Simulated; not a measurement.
# V_H (site 2) (0) in a 72-atom cell of BeH2 (Ibam)

How does the lattice of BeH2 (Ibam) respond to V_H (site 2) at charge 0, and which states lie at the filling edge? The model is a cell of 72 host atoms with 1 H taken out.

Method: plane-wave PAW DFT, PBEsol; relaxation and single points of a defect supercell.

## Step 1: The structure

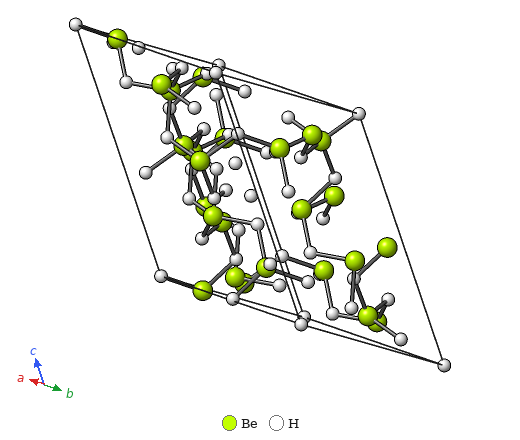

The cell as given, slightly off an axis (beryllium green, hydrogen white). Bonds to atoms that aren't drawn are left out. Some periodic images of atoms are drawn too.

The cell holds 71 atoms: 24 Be and 47 H. Its edges and angles: a = 11.555 Å, b = 8.530 Å, c = 9.625 Å, α = 78.8°, β = 46.4°, γ = 54.8°. It derives from BeH2 (space group Ibam). Nearest the centre at fractional (0.539, 0.461, 0.280): Be23 at 1.44 Å, Be14 at 1.44 Å, H69 at 2.33 Å, H65 at 2.33 Å, H41 at 2.34 Å, H43 at 2.34 Å, H35 at 2.38 Å, H59 at 2.38 Å.

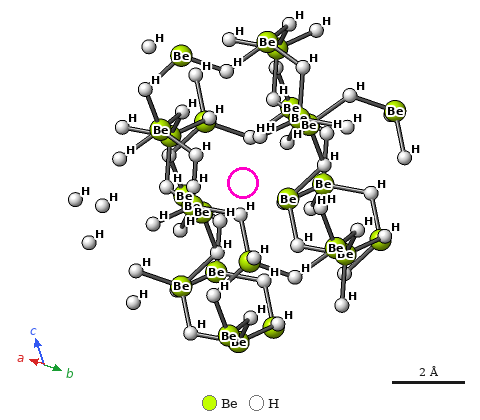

The atoms within 5 Å of the centre. A ring marks the centre wherever it is empty. Bonds to atoms that aren't drawn are left out.

The host's dielectric constants go in as inputs: (3.63, 3.74, 3.59) for the electrons alone, (4.37, 5.16, 5.26) with the ions, from a response run on this crystal (DFPT, PBEsol) at that run's own cell.

The cell's shortest repeat is 8.0 Å.

The run is spin-polarised, with the moment locked to 1 μB.

## Step 2: Relaxing the atoms, PBEsol

Each atom starts 0.05 Å or so off its site in a random direction: a symmetric start keeps its symmetry, and would miss off-centre moves and Jahn–Teller distortions. Forces are taken at one point at (¼, ¼, ¼). The electron count is odd, so at least one spin is unpaired; this run locks the moment at 1 μB.

q0_M1.relax/input.yaml reads:

```yaml
crystal:
  lattice:
    - [0.0, 8.75735955, 7.53777216]
    - [3.99332615, 0.0, 7.53777216]
    - [3.99332615, 8.75735955, 0.0]
  atoms:
    - { symbol: Be, position: [0.125, 0.625, 0.375] }
    - { symbol: Be, position: [0.375, 0.875, 0.625] }
    - { symbol: Be, position: [0.625, 0.125, 0.875] }
    - { symbol: Be, position: [0.875, 0.375, 0.125] }
    - { symbol: Be, position: [0.125, 0.625, 0.875] }
    - { symbol: Be, position: [0.375, 0.875, 0.125] }
    - { symbol: Be, position: [0.625, 0.125, 0.375] }
    - { symbol: Be, position: [0.875, 0.375, 0.625] }
    - { symbol: Be, position: [0.02468412, 0.47531588, 0.64340939] }
    - { symbol: Be, position: [0.27468412, 0.72531588, 0.89340939] }
    - { symbol: Be, position: [0.52468412, 0.97531588, 0.14340939] }
    - { symbol: Be, position: [0.77468412, 0.22531588, 0.39340939] }
    - { symbol: Be, position: [0.14340939, 0.35659061, 0.02468412] }
    - { symbol: Be, position: [0.39340939, 0.60659061, 0.27468412] }
    - { symbol: Be, position: [0.64340939, 0.85659061, 0.52468412] }
    - { symbol: Be, position: [0.89340939, 0.10659061, 0.77468412] }
    - { symbol: Be, position: [0.10659061, 0.89340939, 0.22531588] }
    - { symbol: Be, position: [0.35659061, 0.14340939, 0.47531588] }
    - { symbol: Be, position: [0.60659061, 0.39340939, 0.72531588] }
    - { symbol: Be, position: [0.85659061, 0.64340939, 0.97531588] }
    - { symbol: Be, position: [0.22531588, 0.77468412, 0.60659061] }
    - { symbol: Be, position: [0.47531588, 0.02468412, 0.85659061] }
    - { symbol: Be, position: [0.72531588, 0.27468412, 0.10659061] }
    - { symbol: Be, position: [0.97531588, 0.52468412, 0.35659061] }
    - { symbol: H, position: [0.16190418, 0.99209117, 0.24854513] }
    - { symbol: H, position: [0.41190418, 0.24209117, 0.49854513] }
    - { symbol: H, position: [0.66190418, 0.49209117, 0.74854513] }
    - { symbol: H, position: [0.91190418, 0.74209117, 0.99854513] }
    - { symbol: H, position: [0.00790883, 0.83809582, 0.40254049] }
    - { symbol: H, position: [0.25790883, 0.08809582, 0.65254049] }
    - { symbol: H, position: [0.50790883, 0.33809582, 0.90254049] }
    - { symbol: H, position: [0.75790883, 0.58809582, 0.15254049] }
    - { symbol: H, position: [0.24854513, 0.59745951, 0.66190418] }
    - { symbol: H, position: [0.49854513, 0.84745951, 0.91190418] }
    - { symbol: H, position: [0.74854513, 0.09745951, 0.16190418] }
    - { symbol: H, position: [0.99854513, 0.34745951, 0.41190418] }
    - { symbol: H, position: [0.09745951, 0.74854513, 0.99209117] }
    - { symbol: H, position: [0.34745951, 0.99854513, 0.24209117] }
    - { symbol: H, position: [0.59745951, 0.24854513, 0.49209117] }
    - { symbol: H, position: [0.84745951, 0.49854513, 0.74209117] }
    - { symbol: H, position: [0.21958051, 0.78041949, 0.46069034] }
    - { symbol: H, position: [0.46958051, 0.03041949, 0.71069034] }
    - { symbol: H, position: [0.71958051, 0.28041949, 0.96069034] }
    - { symbol: H, position: [0.96958051, 0.53041949, 0.21069034] }
    - { symbol: H, position: [0.21069034, 0.28930966, 0.46958051] }
    - { symbol: H, position: [0.46069034, 0.53930966, 0.71958051] }
    - { symbol: H, position: [0.71069034, 0.78930966, 0.96958051] }
    - { symbol: H, position: [0.96069034, 0.03930966, 0.21958051] }
    - { symbol: H, position: [0.03041949, 0.46958051, 0.78930966] }
    - { symbol: H, position: [0.28041949, 0.71958051, 0.03930966] }
    - { symbol: H, position: [0.53041949, 0.96958051, 0.28930966] }
    - { symbol: H, position: [0.78041949, 0.21958051, 0.53930966] }
    - { symbol: H, position: [0.03930966, 0.96069034, 0.78041949] }
    - { symbol: H, position: [0.28930966, 0.21069034, 0.03041949] }
    - { symbol: H, position: [0.78930966, 0.71069034, 0.53041949] }
    - { symbol: H, position: [0.15254049, 0.50145487, 0.25790883] }
    - { symbol: H, position: [0.40254049, 0.75145487, 0.50790883] }
    - { symbol: H, position: [0.65254049, 0.00145487, 0.75790883] }
    - { symbol: H, position: [0.90254049, 0.25145487, 0.00790883] }
    - { symbol: H, position: [0.00145487, 0.65254049, 0.58809582] }
    - { symbol: H, position: [0.25145487, 0.90254049, 0.83809582] }
    - { symbol: H, position: [0.50145487, 0.15254049, 0.08809582] }
    - { symbol: H, position: [0.75145487, 0.40254049, 0.33809582] }
    - { symbol: H, position: [0.24209117, 0.41190418, 0.84745951] }
    - { symbol: H, position: [0.49209117, 0.66190418, 0.09745951] }
    - { symbol: H, position: [0.74209117, 0.91190418, 0.34745951] }
    - { symbol: H, position: [0.99209117, 0.16190418, 0.59745951] }
    - { symbol: H, position: [0.08809582, 0.25790883, 0.00145487] }
    - { symbol: H, position: [0.33809582, 0.50790883, 0.25145487] }
    - { symbol: H, position: [0.58809582, 0.75790883, 0.50145487] }
    - { symbol: H, position: [0.83809582, 0.00790883, 0.75145487] }
  host:
    repeats: [1, 1, 1]
    atoms:
      - { symbol: Be, position: [0.125, 0.625, 0.375] }
      - { symbol: Be, position: [0.375, 0.875, 0.625] }
      # ... 70 more atoms of the perfect host
basis:
  ecutwfc: 420
  xc_grid: 2
hamiltonian:
  xc: pbesol
kpoints:
  mp_grid: { grid: [1, 1, 1], shift: [0.25, 0.25, 0.25] }
magnetization:
  spin_polarized: true
  initial_magnetization: 1
  spin_locking: { lock_magnetization: hard }
scf:
  occupations: { method: fixed }
  max_iter: 100
output:
  forces: true
  charged_corrections:
    epsilon: [3.63, 3.74, 3.59]
    static_epsilon: [4.37, 5.16, 5.26]
    defect_position: [0.53931, 0.46069, 0.280419]
relax:
  f_tol: 0.02
  max_steps: 80
  random_displacement: { amplitude: 0.05, seed: 4775 }
checkpoint:
  write: "../q0_M1.relax.run"
  compress: false
  write_wavefunctions: true
  write_every: 100000
```

The run is started by

```
$ dft run input.yaml --threads 4 --pin off --max-ram 7536MiB --backend cpu --events-out ev --progress --plain --runs-dir out
```

Numbers of over 12 decimals in the logs are rounded to 6 here.

The log of the run:

```text
[... repeated set-up lines and file paths are left out, and long positions are rounded to six places ...]
Engine: dft, aarch64-unknown-linux-gnu
Pseudopotentials: kind: paw
Pseudopotential: Be, paw, valence charge 2, recommended cutoff 420 eV (normal), Be.paw
Pseudopotential: H, paw, valence charge 1, recommended cutoff 420 eV (normal), H.paw
Functional definition: PBEsol
  exchange = pbesol_x
  correlation = pbesol_c
Crystal: 71 atoms, lattice volume = 527.207 Å³
Basis set: ecut = 420 eV, 10305 PW (Γ), exchange–correlation on 160×120×144 points (8 copies of the dense FFT grid, shifted against one another)
Bands: 119, of which v1, the nominal top of the filled ones, is band 48 counted from 1 (47 counted from 0)
Symmetry: 1 space group operations
k-points: 1
Non-local potential: Be, projectors of the file, l = 0: 2, l = 1: 2, l = 2: 1
Non-local potential: H, projectors of the file, l = 0: 2, l = 1: 1
PAW form: soft (Blöchl's): semilocal exchange-correlation on the pseudo side does not see the compensation charge
PAW frozen core: Be, regenerated for the run's functional, and the local potential with it (the file was generated under x = pbe(κ = 0.804, μ = 0.219515), c = pbe(β = 0.066725))
PAW one-centre angular grid: Be, 110 points (default); XC on 64 Gauss nodes
PAW one-centre angular grid: H, 110 points (default); XC on 64 Gauss nodes
Initial density: superposition of atomic densities (chi_scale 0.1, normalization cell, long waves kept (reshape's long-wave potential 0.03 eV rms))
Starting moments: Σ|m| = 1 μB on 71 of 71 sites
Initial wavefunctions: pseudopotential atomic-orbital guess
Functional: x = pbesol(κ = 0.804, μ = 0.123457), c = pbesol(β = 0.046)
SCF iter   1: F=—  HF=-2915.359053 eV  |F-HF|=—  |Δ(HF+E_count)|=         —  Δρ=4.38e-2 (↑4.23e-2 ↓4.38e-2)  dr2=3.37e1  dr2_m=7.67e-2  M=1.000 μB ∫|m|=1.014 μB  β_m=0.30  ethr=3.10e-3  ⟨swp⟩=6.0  Hψ=1004  notcnv=0  defer=134
preconditioner: auto → Resta (q_TF=auto, 2.050 Å⁻¹)  ε∞=2.6  [insulator: Δε(μ)=2.222 eV  Ē_g=12.512 eV  n_scr=78 (ndim 8)  ℏωp=15.8 eV  f_vac=0.000  ε∞_Penn≈2.6]
spin=Collinear: Resta preconditioning applied to the charge; magnetization (m = ρ↑ − ρ↓) channel mixes plain (no charge-response kernel on spin).
SCF iter   2: F=—  HF=-2909.470934 eV  |F-HF|=—  |Δ(HF+E_count)|=    5.89e0  Δρ=3.04e-2 (↑2.93e-2 ↓3.04e-2)  dr2=1.69e1  dr2_m=4.48e-2  M=1.000 μB ∫|m|=1.013 μB  β_m=0.65  ethr=3.10e-3  ⟨swp⟩=3.0  Hψ=352  notcnv=0  defer=137
SCF iter   3: F=—  HF=-2903.813206 eV  |F-HF|=—  |Δ(HF+E_count)|=    5.66e0  Δρ=2.16e-3 (↑2.16e-3 ↓2.04e-3)  dr2=5.85e-2  dr2_m=5.13e-4  M=1.000 μB ∫|m|=1.055 μB  β_m=0.82  ethr=3.10e-3  ⟨swp⟩=2.0  Hψ=294  notcnv=0  defer=128
SCF iter   4: F=—  HF=-2903.855037 eV  |F-HF|=—  |Δ(HF+E_count)|=   4.18e-2  Δρ=4.22e-4 (↑4.22e-4 ↓4.08e-4)  dr2=4.34e-3  dr2_m=2.60e-5  M=1.000 μB ∫|m|=1.061 μB  β_m=0.91  ethr=6.15e-5  ⟨swp⟩=3.0  Hψ=353  notcnv=0  defer=139
SCF iter   5: F=—  HF=-2903.860091 eV  |F-HF|=—  |Δ(HF+E_count)|=   5.05e-3  Δρ=5.64e-5 (↑5.42e-5 ↓5.64e-5)  dr2=7.29e-5  dr2_m=8.43e-7  M=1.000 μB ∫|m|=1.063 μB  β_m=0.96  ethr=4.56e-6  ⟨swp⟩=2.0  Hψ=211  notcnv=0  defer=139
SCF iter   6: F=—  HF=-2903.860207 eV  |F-HF|=—  |Δ(HF+E_count)|=   1.15e-4  Δρ=1.37e-5 (↑1.35e-5 ↓1.37e-5)  dr2=6.41e-6  dr2_m=2.97e-8  M=1.000 μB ∫|m|=1.063 μB  β_m=0.94  ethr=1.05e-8  ⟨swp⟩=4.0  Hψ=514  notcnv=0
SCF iter   7: F=-2903.860211 eV  HF=-2903.860211 eV  |F-HF|=1.31e-7  |Δ(HF+E_count)|=   4.12e-6  Δρ=2.42e-6 (↑2.40e-6 ↓2.42e-6)  dr2=1.26e-7  dr2_m=2.66e-9  M=1.000 μB ∫|m|=1.063 μB  ethr=6.74e-9  ⟨swp⟩=3.0  Hψ=436  notcnv=0
SCF 1 converged in 7 iterations: F = -2903.860211 eV  dr2 = 1.26e-7
  greatest PAW one-centre occupation: 0.395 electrons in one spin orbital (limit 2), on the Be atom at site 22 (counted from 0), in its partial waves of l = 0
relax step   1: F+E_penalty+E_count = -2903.86021081 eV  Δ(F+E_penalty+E_count) = +0.000e0 eV  max|allowed force component| = 1.158e0 eV/Å  Δτ_max = 0.0000 Å  (7 SCF iters, dr2 threshold 1.00e-5 eV, accepted)
[... the SCF cycles and remarks between the steps are left out from here to the last step ...]
relax step   2: F+E_penalty+E_count = -2904.59020613 eV  Δ(F+E_penalty+E_count) = -7.300e-1 eV  max|allowed force component| = 5.286e-1 eV/Å  Δτ_max = 0.0615 Å  (5 SCF iters, dr2 threshold 8.38e-5 eV, accepted)
relax step   3: F+E_penalty+E_count = -2904.75871781 eV  Δ(F+E_penalty+E_count) = -1.685e-1 eV  max|allowed force component| = 2.416e-2 eV/Å  Δτ_max = 0.0417 Å  (5 SCF iters, dr2 threshold 1.75e-5 eV, accepted)
relax step   4: F+E_penalty+E_count = -2904.75871794 eV  Δ(F+E_penalty+E_count) = -1.283e-7 eV  max|allowed force component| = 2.420e-2 eV/Å  Δτ_max = 0.0000 Å  (3 SCF iters, accepted)
relax step   5: F+E_penalty+E_count = -2904.76071827 eV  Δ(F+E_penalty+E_count) = -2.000e-3 eV  max|allowed force component| = 3.160e-2 eV/Å  Δτ_max = 0.0432 Å  (6 SCF iters, accepted)
relax step   6: F+E_penalty+E_count = -2904.76151013 eV  Δ(F+E_penalty+E_count) = -7.919e-4 eV  max|allowed force component| = 1.141e-2 eV/Å  Δτ_max = 0.0119 Å  (5 SCF iters, dr2 threshold 9.98e-7 eV, accepted)
iter 1 solved again at ethr=1.41e-11 eV; its pass at ethr=3.10e-3 eV (dr2=1.34e-8 eV) is discarded
SCF iter   1: F=—  HF=-2904.761510 eV  |F-HF|=—  |Δ(HF+E_count)|=         —  Δρ=7.34e-7 (↑7.34e-7 ↓7.09e-7)  dr2=1.34e-8  dr2_m=1.55e-10  M=1.000 μB ∫|m|=1.069 μB  β_m=0.30  ethr=1.41e-11  ⟨swp⟩=1.0  Hψ=580  notcnv=0  defer=132
SCF iter   2: F=-2904.761510 eV  HF=-2904.761510 eV  |F-HF|=9.82e-9  |Δ(HF+E_count)|=   6.56e-9  Δρ=5.70e-7 (↑5.70e-7 ↓5.54e-7)  dr2=8.40e-9  dr2_m=9.35e-11  M=1.000 μB ∫|m|=1.069 μB  ethr=1.41e-11  ⟨swp⟩=2.0  Hψ=341  notcnv=0
SCF 7 converged in 2 iterations: F = -2904.761510 eV  dr2 = 8.40e-9
relax step   7: F+E_penalty+E_count = -2904.76151013 eV  Δ(F+E_penalty+E_count) = -1.002e-9 eV  max|allowed force component| = 1.141e-2 eV/Å  Δτ_max = 0.0000 Å  (2 SCF iters, accepted)
NSCF: frozen V_eff on 1 k-points
the band table was solved once a step of the walk had ended and its energy, with any forces and stress, was formed, with the checks that follow a solve (1576 applications of the Hamiltonian). They found nothing against the state; [...]
SCF converged after 2 iterations
Magnetization: 1.0000 μB (48.0000 up, 47.0000 down)
Absolute magnetization: 1.0696 μB (∫|ρ↑−ρ↓|, with the PAW one-centre terms)
Spin contamination: 0.0026 ħ² per cell (⟨S²⟩ above its minimum at these occupations)
Per-site moments (μB) at R_I (Å): [(0.00306583, 0.591396), (0.000931052, 0.591495), (-7.05565117821745e-5, 0.591395), [... 68 left out ...]
Free energy (F): -2904.761510 eV
Harris-Foulkes:  -2904.761510 eV  (|F-HF|=9.82e-9)
Internal energy: -2904.761510 eV  (E = F + TS)
E sigma→0 (E₀):  -2904.761510 eV
Fermi energy:    1.125563 (↑ 1.125563, ↓ -1.190501) eV
--- Per-component energies (eV) ---
  E_band       = -329.991062
  E_kinetic    = 1119.143791
  E_local      = -1008.263273  (includes V_loc(G=0)·N_el)
  E_nonlocal   = 183.228931
  E_hartree    = 230.815665
  E_xc         = -872.356504
  E_vxc        = -1022.122287  (∫ρ·V_xc dr)
  E_paw        = -1397.740911  (= ΣΔE_a)
  E_vpaw       = -63.548746  (= ΣTr[D̂ρ^β])
  E_aug_tail   = -0.060884  (compensation charges beyond the density's cutoff)
  E_ewald      = -1159.757078
  E_core_change = 0.228752  (= ΣΔE_core)
  E_smearing   = -0.000000  (= −TS)
  E_closure    = -0.000000  (closes the sum)
  Σ components = -2904.761510   (vs F -2904.761510, Δ=0.00e0)
--- Forces (eV/Å), atoms counted from 1 ---
  atom   1  Be     0.00133776    -0.00980509    -0.00001684
  atom   2  Be     0.00033731    -0.00959067    -0.00092949
  [... 11 atoms left out ...]
  atom  14  Be    -0.00202339     0.00218310     0.00840071
  [... 8 atoms left out ...]
  atom  23  Be    -0.00077105     0.00010883     0.01074228
  [... 9 atoms left out ...]
  atom  33  H     -0.00092317     0.00054955    -0.00217585
  [... 1 atom left out ...]
  atom  35  H      0.00155420    -0.00029340    -0.00261039
  [... 5 atoms left out ...]
  atom  41  H      0.00021886    -0.00032340    -0.00211940
  [... 1 atom left out ...]
  atom  43  H     -0.00253666     0.00010024     0.00047002
  [... 13 atoms left out ...]
  atom  57  H      0.00117696    -0.00107173    -0.00420604
  [... 1 atom left out ...]
  atom  59  H      0.00030878    -0.00092803    -0.00462101
  [... 5 atoms left out ...]
  atom  65  H      0.00055812     0.00106174    -0.00878733
  [... 3 atoms left out ...]
  atom  69  H      0.00051040    -0.00253486    -0.00419806
  [... 2 atoms left out ...]
  max |Σ_I F_I| component: 6.88e-6 eV/Å
--- Band table (eV) ---
  k-point 0 ↑: bands = ["-7.9598", "-6.8808", "-6.7080", "-6.5859", [... 111 left out ...] "12.1879", "12.3084", "12.4446", "12.5795"]
  k-point 0 ↓: bands = ["-7.9330", "-6.8591", "-6.6915", "-6.5530", [... 111 left out ...] "12.2600", "12.3760", "12.4797", "12.6333"]
--- Relaxed structure (7 steps of the walk, 7 accepted, 0 SCFs on fresh bases) ---
  F+E_penalty+E_count = -2904.76151013 eV   max|allowed force component| = 1.141e-2 eV/Å
  atoms:
    - { symbol: Be, position: [0.126743, 0.623766, 0.372678] }
    - { symbol: Be, position: [0.375578, 0.874760, 0.623463] }
    [... 11 atoms left out ...]
    - { symbol: Be, position: [0.391837, 0.606943, 0.275127] }
    [... 8 atoms left out ...]
    - { symbol: Be, position: [0.726314, 0.272586, 0.103833] }
    [... 9 atoms left out ...]
    - { symbol: H, position: [0.253780, 0.592332, 0.661272] }
    [... 1 atom left out ...]
    - { symbol: H, position: [0.746106, 0.099473, 0.164562] }
    [... 5 atoms left out ...]
    - { symbol: H, position: [0.220673, 0.774915, 0.463342] }
    [... 1 atom left out ...]
    - { symbol: H, position: [0.715925, 0.279779, 0.962228] }
    [... 13 atoms left out ...]
    - { symbol: H, position: [0.404893, 0.749699, 0.505450] }
    [... 1 atom left out ...]
    - { symbol: H, position: [0.897996, 0.257924, 0.007456] }
    [... 5 atoms left out ...]
    - { symbol: H, position: [0.499864, 0.658338, 0.099844] }
    [... 3 atoms left out ...]
    - { symbol: H, position: [0.341389, 0.502092, 0.252323] }
    [... 2 atoms left out ...]
```

It took 33 s on 4 threads of Arm Neoverse V1, shared host; peak memory 1.1 GiB; 2.1 min of CPU time.

The steps of the relaxation:

| step | energy less that of the first step (eV) | largest force component (eV/Å) |
| --- | --- | --- |
| 1 | 0.0000 | 1.1582 |
| 2 | -0.7300 | 0.5286 |
| 3 | -0.8985 | 0.0242 |
| 4 | -0.8985 | 0.0242 |
| 5 | -0.9005 | 0.0316 |
| 6 | -0.9013 | 0.0114 |
| 7 | -0.9013 | 0.0114 |

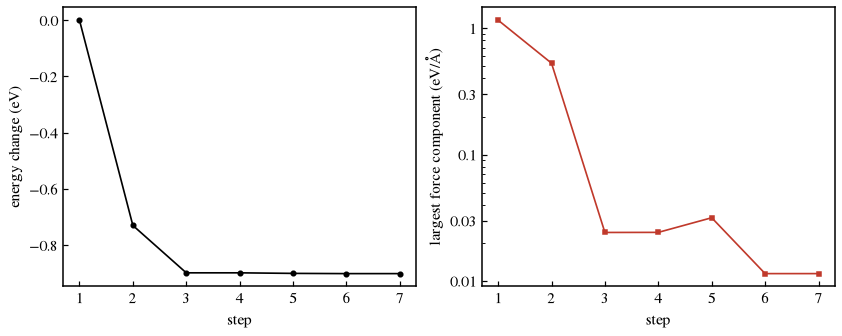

Energy and largest force along the relaxation.

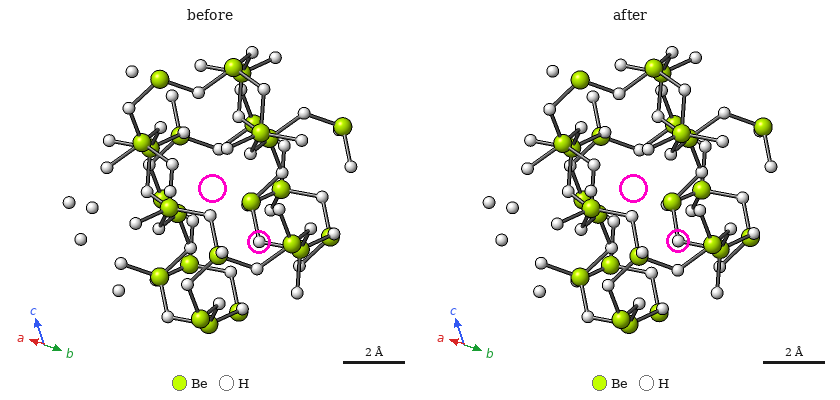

Before and after: the atoms that start within 5 Å of the centre. H65, which moves most, is ringed if it is among them. A ring with no atom in it marks the empty centre. Bonds to atoms that aren't drawn are left out.

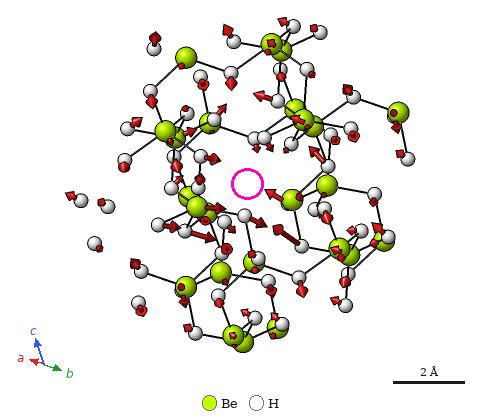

Displacements in the relaxation from the typed sites near the centre, exaggerated, the mean shift taken out; the longest in the cell stands for 0.09 Å. A ring marks the centre wherever it is empty. Bonds to atoms that aren't drawn are left out.

The atoms that moved most (Å, from the sites as typed, ahead of the random displacement, the mean shift of all atoms taken out):

| atom | dx | dy | dz | length |
| --- | --- | --- | --- | --- |
| H65 | -0.001 | 0.087 | 0.028 | 0.092 |
| H59 | 0.028 | -0.045 | 0.011 | 0.054 |
| H54 | 0.009 | -0.001 | -0.053 | 0.054 |
| H41 | -0.007 | 0.031 | -0.037 | 0.049 |
| H47 | -0.006 | -0.007 | 0.047 | 0.048 |
| Be4 | 0.026 | -0.037 | -0.005 | 0.046 |
| H69 | -0.016 | 0.035 | -0.023 | 0.044 |
| H33 | -0.019 | 0.039 | -0.003 | 0.043 |

The largest force component ends at 0.0114 eV/Å, within the tolerance of 0.02 eV/Å. The energy fell by 0.90 eV, counted from the randomly displaced start.

The atoms nearest to the centre after the run:

| atom | distance (Å) |
| --- | --- |
| Be14 | 1.451 |
| Be23 | 1.459 |
| H65 | 2.267 |
| H69 | 2.305 |
| H41 | 2.314 |
| H43 | 2.347 |
| H59 | 2.357 |
| H35 | 2.370 |

(Continued in part 2 of 2.)

[Logs are printed without paths, hosts, clocks, repeated set-up lines and the standing remarks that a program may print on its own settings, such as how far it seeks lower states.]

[Hosts, paths, dates, database ids (printed as entryN), source tags and the programs' standing remarks are cut or masked in the printed files.]

[A defect's name tells the site on which it was built; relaxed atoms can leave that site.]

[For some hosts the program warned that the k-mesh of the response run may be too coarse for force constants and the static dielectric constant; such warnings are not shown here.]
